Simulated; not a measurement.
**NaVSe2: parallel and opposed starts**

Wanted: the moments of NaVSe2 and the energy of each order that was tried.

Method: PBEsol with U = 3.2 eV on V d; plane-wave spin-polarised DFT, collinear, PAW, self-consistent single point; PAW set soft_1.

### Step 1. The starting structure

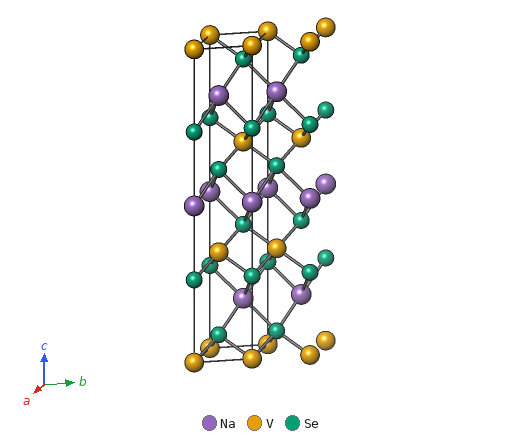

The starting structure, seen slightly off an axis (sodium purple, vanadium orange, selenium teal). 1×2×1 cells are drawn. This picture shows the conventional cell, with its axes. Bonds to atoms that aren't drawn are left out. Some periodic images of atoms are drawn too.

### Step 2. Start 1: ferro +

A self-consistent run from these starting moments shows which magnetic state they lead to.

All moments start parallel, the simplest order.

Input file input.yaml:

```yaml
crystal:
  lattice:
    - [1.8815272839, 1.0863002839, 6.7705448474]
    - [-1.8815272839, 1.0863002839, 6.7705448474]
    - [0.0, -2.1726005677, 6.7705448474]
  atoms:
    - { symbol: Na, position: [0.5, 0.5, 0.5] }
    - { symbol: V, position: [0.0, 0.0, 0.0], spin: 2.0 }
    - { symbol: Se, position: [0.2638869, 0.2638869, 0.2638869] }
    - { symbol: Se, position: [0.7361131, 0.7361131, 0.7361131] }
magnetization:
  spin_polarized: true
kpoints:
  mp_grid: { grid: [8, 8, 8] }
hamiltonian:
  xc: pbesol
  hubbard:
    sites: [{ species: V, l: d, u_eff: 3.2 }]
    projectors: ortho-atomic
  pseudopotentials: { kind: paw, paw: { folder: soft_1 }, xc_functional: pbe }
scf:
  occupations: { method: fermi_dirac, width: 0.05 }
checkpoint:
  write: ground.run
  compress: false
  write_wavefunctions: false
  write_every: 100000
```

On the command line:

```bash
$ dft run input.yaml --threads 4 --pin off --max-ram 8192MiB --backend cpu --events-out ev --progress --plain --runs-dir out
```

Numbers of over 12 decimals in the logs are rounded to 6 here.

The log of the run:

```text
basis.fft_grid_basis auto: the FFT boxes are laid along the combinations [[1, 0, -1], [0, 1, -1], [0, 0, 1]] of the cell's own vectors, 3.763, 3.763 and 7.111 Å long. The dense box has 27×27×48 points. Along the cell's own vectors, as sized, it would have 48×48×48, 3.16 times as many. Of the 12 symmetry operations that the crystal satisfies within crystal.symmetry.tolerance (time reversal apart; of a slab, those that [...]
Engine: dft, aarch64-unknown-linux-gnu
Pseudopotentials: kind: paw
Pseudopotential: Na, paw, valence charge 9, recommended cutoff 420 eV (normal), soft_1/Na.paw
Pseudopotential: V, paw, valence charge 13, recommended cutoff 420 eV (normal), soft_1/V.paw
Pseudopotential: Se, paw, valence charge 16, recommended cutoff 420 eV (normal), soft_1/Se.paw
Functional definition: PBEsol
  exchange = pbesol_x
  correlation = pbesol_c
Crystal: 4 atoms, lattice volume = 83.030 Å³
Basis set: ecut = 420 eV, 1655 PW (Γ), FFT grids on a1−a3, a2−a3, a3
Bands: 34, of which v1, the nominal top of the filled ones, is band 27 counted from 1 (26 counted from 0)
Symmetry: 12 space group operations
Space group: R-3m (ITA 166), of the structure as read, at distance tolerance 4.4e-5 Å
Magnetic group: BNS 166.97 (UNI 1327), of the structure as read, at distance tolerance 4.4e-5 Å
k-points: 65 of 512
Non-local potential: Na, projectors of the file, l = 0: 3, l = 1: 2, l = 2: 1
Non-local potential: V, projectors of the file, l = 0: 3, l = 1: 2, l = 2: 3, l = 3: 1
Non-local potential: Se, projectors of the file, l = 0: 2, l = 1: 2, l = 2: 3, l = 3: 1
PAW form: soft (Blöchl's): semilocal exchange-correlation on the pseudo side does not see the compensation charge
PAW frozen core: Na, regenerated for the run's functional, and the local potential with it (the file was generated under x = pbe(κ = 0.804, μ = 0.219515), c = pbe(β = 0.066725))
PAW frozen core: V, regenerated for the run's functional, and the local potential with it (the file was generated under x = pbe(κ = 0.804, μ = 0.219515), c = pbe(β = 0.066725))
PAW frozen core: Se, regenerated for the run's functional, and the local potential with it (the file was generated under x = pbe(κ = 0.804, μ = 0.219515), c = pbe(β = 0.066725))
PAW one-centre angular grid: Na, 110 points (default); XC on 64 Gauss nodes
PAW one-centre angular grid: V, 590 points (default); XC on 64 Gauss nodes
PAW one-centre angular grid: Se, 590 points (default); XC on 64 Gauss nodes
Initial density: superposition of atomic densities (chi_scale 0.1, normalization cell, long waves kept (reshape's long-wave potential 0.14 eV rms))
Starting moments: Σ|m| = 2 μB on 1 of 4 sites
Initial wavefunctions: pseudopotential atomic-orbital guess
Functional: x = pbesol(κ = 0.804, μ = 0.123457), c = pbesol(β = 0.046)
SCF iter   1: F=—  HF=-15210.888639 eV  |F-HF|=—  |Δ(HF+E_count)|=         —  Δρ=4.61e-2 (↑4.61e-2 ↓2.89e-2)  dr2=3.76e0  dr2_m=2.91e-1  M=2.081 μB ∫|m|=3.114 μB  β_m=1.00  ethr=3.10e-3  ⟨swp⟩=5.5  Hψ=15592  notcnv=0  defer=2
preconditioner: auto → Kerker (q_TF=auto, 2.540 Å⁻¹)  [metal: Δε(μ)=0.018 eV  Ē_g=8.002 eV  σ=0.050 eV  W_gap=0.09  n_scr=28 (ndim 8)  ℏωp=17.3 eV  f_vac=0.001  D(μ)=4.17/eV (n_scr^D=36)]
spin=Collinear: Kerker preconditioning applied to the charge; magnetization (m = ρ↑ − ρ↓) channel mixes plain (no charge-response kernel on spin).
SCF iter   2: F=—  HF=-15210.685421 eV  |F-HF|=—  |Δ(HF+E_count)|=   2.03e-1  Δρ=1.88e-2 (↑1.88e-2 ↓1.86e-2)  dr2=1.39e0  dr2_m=7.83e-3  M=2.004 μB ∫|m|=3.189 μB  β_m=1.00  ethr=3.10e-3  ⟨swp⟩=2.2  Hψ=6764  notcnv=0  defer=154
SCF iter   3: F=—  HF=-15210.515261 eV  |F-HF|=—  |Δ(HF+E_count)|=   1.70e-1  Δρ=9.79e-3 (↑9.79e-3 ↓9.10e-3)  dr2=6.08e-1  dr2_m=2.92e-3  M=2.001 μB ∫|m|=3.141 μB  β_m=0.30  ethr=2.58e-3  ⟨swp⟩=2.1  Hψ=6590  notcnv=0  defer=154
SCF iter   4: F=—  HF=-15210.419214 eV  |F-HF|=—  |Δ(HF+E_count)|=   9.60e-2  Δρ=5.30e-3 (↑5.20e-3 ↓5.30e-3)  dr2=1.14e-1  dr2_m=9.24e-4  M=2.002 μB ∫|m|=3.168 μB  β_m=0.30  ethr=1.13e-3  ⟨swp⟩=3.0  Hψ=6915  notcnv=0  defer=155
SCF iter   5: F=—  HF=-15210.430851 eV  |F-HF|=—  |Δ(HF+E_count)|=   1.16e-2  Δρ=2.79e-3 (↑2.79e-3 ↓2.61e-3)  dr2=3.32e-2  dr2_m=1.36e-3  M=2.002 μB ∫|m|=3.151 μB  β_m=0.30  ethr=2.12e-4  ⟨swp⟩=2.3  Hψ=8947  notcnv=0  defer=181
SCF iter   6: F=—  HF=-15210.456326 eV  |F-HF|=—  |Δ(HF+E_count)|=   2.55e-2  Δρ=2.37e-3 (↑2.37e-3 ↓2.18e-3)  dr2=8.13e-3  dr2_m=1.33e-3  M=2.009 μB ∫|m|=3.195 μB  β_m=1.00  ethr=6.15e-5  ⟨swp⟩=2.0  Hψ=5156  notcnv=0  defer=187
SCF iter   7: F=—  HF=-15210.476707 eV  |F-HF|=—  |Δ(HF+E_count)|=   2.04e-2  Δρ=2.17e-3 (↑2.17e-3 ↓6.01e-4)  dr2=6.39e-3  dr2_m=6.49e-4  M=2.007 μB ∫|m|=3.172 μB  β_m=0.30  ethr=1.51e-5  ⟨swp⟩=2.0  Hψ=8443  notcnv=0  defer=188
SCF iter   8: F=—  HF=-15210.488677 eV  |F-HF|=—  |Δ(HF+E_count)|=   1.20e-2  Δρ=1.83e-3 (↑1.83e-3 ↓6.06e-4)  dr2=5.10e-3  dr2_m=5.20e-4  M=2.024 μB ∫|m|=3.209 μB  β_m=1.00  ethr=1.18e-5  ⟨swp⟩=2.0  Hψ=6847  notcnv=0  defer=188
SCF iter   9: F=—  HF=-15210.496460 eV  |F-HF|=—  |Δ(HF+E_count)|=   7.78e-3  Δρ=4.55e-4 (↑4.55e-4 ↓3.67e-4)  dr2=1.88e-4  dr2_m=7.18e-5  M=2.023 μB ∫|m|=3.196 μB  β_m=0.30  ethr=9.44e-6  ⟨swp⟩=1.6  Hψ=4889  notcnv=0  defer=188
SCF iter  10: F=—  HF=-15210.502028 eV  |F-HF|=—  |Δ(HF+E_count)|=   5.57e-3  Δρ=6.82e-4 (↑6.82e-4 ↓2.73e-4)  dr2=3.67e-4  dr2_m=1.34e-4  M=2.025 μB ∫|m|=3.187 μB  β_m=0.30  ethr=3.48e-7  ⟨swp⟩=2.0  Hψ=7764  notcnv=0  defer=188
[...]
spin-set hold released at iteration 10 (site moments contracting): the magnetisation degrees of freedom join the quasi-Newton model from the next iteration; the mixer history was flushed
[...]
SCF 1 converged in 22 iterations: F = -15210.512243 eV  dr2 = 9.25e-9
  greatest PAW one-centre occupation: 1.000 electrons in one spin orbital (limit 2), on the Se atom at site 3 (counted from 0), in its partial waves of l = 2
Symmetry: 4 space group operations
k-points: 150 of 512
Initial density: read from a saved state, or passed on in memory by an earlier SCF of this step, an earlier step, the calling program or the single point that the run made first
Starting moments: Σ|m| = 2 μB on 1 of 4 sites; this step starts from the density that it was given
Initial wavefunctions: those read from a saved state, or passed on in memory by an earlier step or the calling program
[...]
preconditioner: auto → Kerker (q_TF=auto, 2.540 Å⁻¹)  [metal: Δε(μ)=0.010 eV  Ē_g=8.858 eV  σ=0.050 eV  W_gap=0.05  n_scr=28 (ndim 8)  ℏωp=17.3 eV  f_vac=0.052  D(μ)=3.15/eV (n_scr^D=28)]
spin=Collinear: Kerker preconditioning applied to the charge; magnetization (m = ρ↑ − ρ↓) channel mixes plain (no charge-response kernel on spin).
[...]
preconditioner: auto → Resta (q_TF=auto, 2.540 Å⁻¹)  ε∞=5.0  [insulator: Δε(μ)=0.238 eV  Ē_g=8.645 eV  σ=0.050 eV  W_gap=0.83  n_scr=28 (ndim 8)  ℏωp=17.3 eV  f_vac=0.055  D(μ)=0.05/eV (n_scr^D=0)  ε∞_Penn≈5.0]
spin=Collinear: Resta preconditioning applied to the charge; magnetization (m = ρ↑ − ρ↓) channel mixes plain (no charge-response kernel on spin).
[...]
SCF 2 converged in 6 iterations: F = -15210.799876 eV  dr2 = 1.31e-8
[...]
preconditioner: auto → Resta (q_TF=auto, 2.540 Å⁻¹)  ε∞=5.0  [insulator: Δε(μ)=0.415 eV  Ē_g=8.698 eV  σ=0.050 eV  W_gap=0.97  n_scr=28 (ndim 8)  ℏωp=17.3 eV  f_vac=0.055  D(μ)=0.01/eV (n_scr^D=0)  ε∞_Penn≈5.0]
spin=Collinear: Resta preconditioning applied to the charge; magnetization (m = ρ↑ − ρ↓) channel mixes plain (no charge-response kernel on spin).
[...]
SCF 3 converged in 2 iterations: F = -15210.799876 eV  dr2 = 1.62e-9
Symmetry: 2 space group operations
k-points: 260 of 512
[...]
spin=Collinear: Resta preconditioning applied to the charge; magnetization (m = ρ↑ − ρ↓) channel mixes plain (no charge-response kernel on spin).
[...]
SCF iter   6: F=-15210.803804 eV  HF=-15210.803804 eV  |F-HF|=5.38e-9  |Δ(HF+E_count)|=   5.38e-8  Δρ=1.57e-6 (↑1.57e-6 ↓1.54e-6)  dr2=6.90e-9  dr2_m=4.22e-10  M=2.000 μB ∫|m|=2.544 μB  ethr=1.85e-10  ⟨swp⟩=1.0  Hψ=51483  notcnv=0
SCF iter   7: F=-15210.803804 eV  HF=-15210.803804 eV  |F-HF|=5.43e-9  |Δ(HF+E_count)|=  5.46e-12  Δρ=1.58e-6 (↑1.58e-6 ↓1.55e-6)  dr2=6.95e-9  dr2_m=4.22e-10  M=2.000 μB ∫|m|=2.544 μB  ethr=1.28e-11  ⟨swp⟩=1.3  Hψ=56058  notcnv=0
SCF 4 converged in 7 iterations: F = -15210.803804 eV  dr2 = 6.95e-9
iter 1 solved again at ethr=1.29e-11 eV; its pass at ethr=3.10e-3 eV (dr2=6.95e-9 eV) is discarded
SCF iter   1: F=—  HF=-15210.803804 eV  |F-HF|=—  |Δ(HF+E_count)|=         —  Δρ=1.58e-6 (↑1.58e-6 ↓1.55e-6)  dr2=6.96e-9  dr2_m=4.23e-10  M=2.000 μB ∫|m|=2.544 μB  β_m=0.30  ethr=1.29e-11  ⟨swp⟩=1.5  Hψ=62901  notcnv=0
preconditioner: auto → Resta (q_TF=auto, 2.540 Å⁻¹)  ε∞=5.0  [insulator: Δε(μ)=0.463 eV  Ē_g=8.698 eV  σ=0.050 eV  W_gap=0.98  n_scr=28 (ndim 8)  ℏωp=17.3 eV  f_vac=0.055  D(μ)=0.01/eV (n_scr^D=0)  ε∞_Penn≈5.0]
spin=Collinear: Resta preconditioning applied to the charge; magnetization (m = ρ↑ − ρ↓) channel mixes plain (no charge-response kernel on spin).
SCF iter   2: F=-15210.803804 eV  HF=-15210.803804 eV  |F-HF|=1.04e-9  |Δ(HF+E_count)|=   1.23e-9  Δρ=1.05e-6 (↑1.01e-6 ↓1.05e-6)  dr2=1.89e-9  dr2_m=2.67e-10  M=2.000 μB ∫|m|=2.544 μB  ethr=1.29e-11  ⟨swp⟩=3.4  Hψ=39969  notcnv=0
SCF 5 converged in 2 iterations: F = -15210.803804 eV  dr2 = 1.89e-9
iter 1 solved again at ethr=3.49e-12 eV; its pass at ethr=1.85e-6 eV (dr2=1.88e-9 eV) is discarded
SCF iter   1: F=—  HF=-15210.803804 eV  |F-HF|=—  |Δ(HF+E_count)|=         —  Δρ=1.05e-6 (↑1.01e-6 ↓1.05e-6)  dr2=1.87e-9  dr2_m=2.70e-10  M=2.000 μB ∫|m|=2.544 μB  ethr=3.49e-12  ⟨swp⟩=1.0  Hψ=81864  notcnv=0
preconditioner: auto → Resta (q_TF=auto, 2.540 Å⁻¹)  ε∞=5.0  [insulator: Δε(μ)=0.462 eV  Ē_g=8.698 eV  σ=0.050 eV  W_gap=0.98  n_scr=28 (ndim 8)  ℏωp=17.3 eV  f_vac=0.055  D(μ)=0.01/eV (n_scr^D=0)  ε∞_Penn≈5.0]
spin=Collinear: Resta preconditioning applied to the charge; magnetization (m = ρ↑ − ρ↓) channel mixes plain (no charge-response kernel on spin).
SCF iter   2: F=—  HF=-15210.803804 eV  |F-HF|=—  |Δ(HF+E_count)|=   9.26e-8  Δρ=1.42e-5 (↑1.42e-5 ↓1.32e-5)  dr2=1.58e-6  dr2_m=2.61e-8  M=2.000 μB ∫|m|=2.544 μB  ethr=1.85e-6  ⟨swp⟩=1.0  Hψ=56550  notcnv=0
SCF iter   3: F=—  HF=-15210.803804 eV  |F-HF|=—  |Δ(HF+E_count)|=   1.77e-7  Δρ=4.71e-6 (↑4.71e-6 ↓3.83e-6)  dr2=6.56e-8  dr2_m=1.27e-9  M=2.000 μB ∫|m|=2.544 μB  ethr=1.85e-10  ⟨swp⟩=2.0  Hψ=46950  notcnv=0
SCF iter   4: F=-15210.803804 eV  HF=-15210.803804 eV  |F-HF|=1.10e-9  |Δ(HF+E_count)|=   1.04e-7  Δρ=8.23e-7 (↑8.23e-7 ↓5.94e-7)  dr2=1.29e-9  dr2_m=4.26e-11  M=2.000 μB ∫|m|=2.544 μB  ethr=1.50e-10  ⟨swp⟩=1.0  Hψ=40313  notcnv=0
an SCF along what the orbitals of the run's state read of its open shells (or to have them read: on a GPU, or by another smearing), with 10 of the crystal's symmetry operations given up (260 k-points in place of 65), reached no lower state that the run goes on to. This is no proof of a minimum
SCF converged after 2 iterations
Stability not told: the SCF's own minimisation came to no verdict on its close; the lowest value that the minimisation read is 1.7e-2 (residual 3.4e-4): no lower mode is shown, and none is ruled out
Magnetization: 2.0000 μB (28.0000 up, 26.0000 down)
Absolute magnetization: 2.5393 μB (∫|ρ↑−ρ↓|, with the PAW one-centre terms)
Spin contamination: 0.0777 ħ² per cell (⟨S²⟩ above its minimum at these occupations)
Per-site moments (μB) at R_I (Å): [(-0.00574212, 1.211068), (1.961439, 1.068519), (-0.092932, 1.068519), (-0.092932, 1.068519)]
Free energy (F): -15210.803804 eV
Harris-Foulkes:  -15210.803804 eV  (|F-HF|=1.04e-9)
Internal energy: -15210.803703 eV  (E = F + TS)
E sigma→0 (E₀):  -15210.803753 eV
Entropy (-TS):   -0.000101 eV (-0.025 meV/atom)
Fermi energy:    8.308004 eV
--- Per-component energies (eV) ---
  E_band       = -1184.169399
  E_kinetic    = 631.446536
  E_local      = -8172.158302  (includes V_loc(G=0)·N_el)
  E_nonlocal   = -343.597937
  E_hartree    = 3881.742177
  E_xc         = -320.249567
  E_vxc        = -373.431564  (∫ρ·V_xc dr)
  E_hubbard    = 1.814365  (on-site DFT+U / exact-exchange correction)
  E_vhub       = -2.024805  (the Hubbard potential's part of the band-sum identity)
  E_paw        = -5555.547928  (= ΣΔE_a)
  E_vpaw       = -687.886400  (= ΣTr[D̂ρ^β])
  E_aug_tail   = 0.000246  (compensation charges beyond the density's cutoff)
  E_ewald      = -5336.474571
  E_core_change = 2.221277  (= ΣΔE_core)
  E_smearing   = -0.000101  (= −TS)
  E_closure    = 0.000000  (closes the sum)
  Σ components = -15210.803804   (vs F -15210.803804, Δ=0.00e0)
--- Band table (eV; the first three rows and the last of 520) ---
  k-point 0 ↑: bands = [... 23 lower, 6.4914, 6.5978, 7.4861, 8.0418, 8.0717, 8.5342, 10.4631, 10.8809, ... 3 higher]
  k-point 1 ↑: bands = [... 23 lower, 6.2027, 6.4190, 7.3750, 7.6094, 7.7277, 8.8942, 9.8710, 10.6588, ... 3 higher]
  k-point 2 ↑: bands = [... 23 lower, 5.6040, 6.1625, 6.9577, 7.0755, 7.4776, 9.0616, 9.6209, 10.4866, ... 3 higher]
  k-point 259 ↓: bands = [... 23 lower, 6.1773, 7.8842, 7.9022, 9.9975, 10.8236, 11.2835, 11.9516, 11.9948, ... 3 higher]
Occupation matrices written to <dir>
```

Run time: 6.6 min. Hardware: 4 threads of Arm Neoverse V1, shared host; peak memory 3.5 GiB.

The column dr2 measures how far the density is from self-consistency, as an energy; F and HF (Harris–Foulkes) agree once it is small.

Site moment by atom:

```
atom  site moment (μB)
 Na1             -0.01
  V2              1.96
 Se3             -0.09
 Se4             -0.09
```

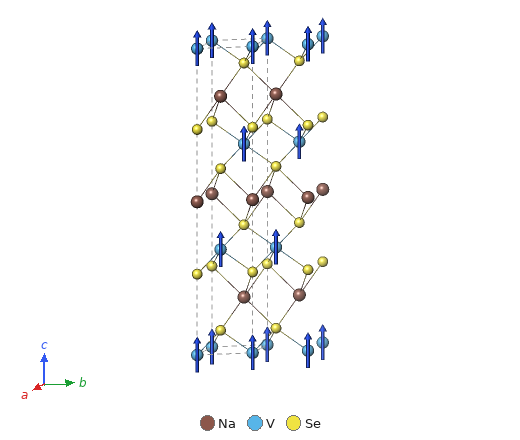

Site moment as arrows, the longest 1.96 μB. Up and down stand for the sign. Arrows give size and sign along the axis of quantisation, drawn up and down the page. Bonds to atoms that aren't drawn are left out. 1×2×1 conventional cells are drawn. Some periodic images of atoms are drawn too.

The run ends ferromagnetic, with moments up to 1.96 μB.

(Part 1 of 2 ends here.)

[Logs and program files are shortened in this print: banners, set-up blocks, solver, clock and traceback lines can be left out without a mark of their own.]

[Logs are printed without paths, hosts, clocks, repeated set-up lines and the standing remarks that a program may print on its own settings, such as how far it seeks lower states.]

[Hosts, paths, dates, database ids (printed as entryN), source tags and the programs' standing remarks are cut or masked in the printed files.]

[Where a cell is said to come from a database of computed structures, the database is the Materials Project.]
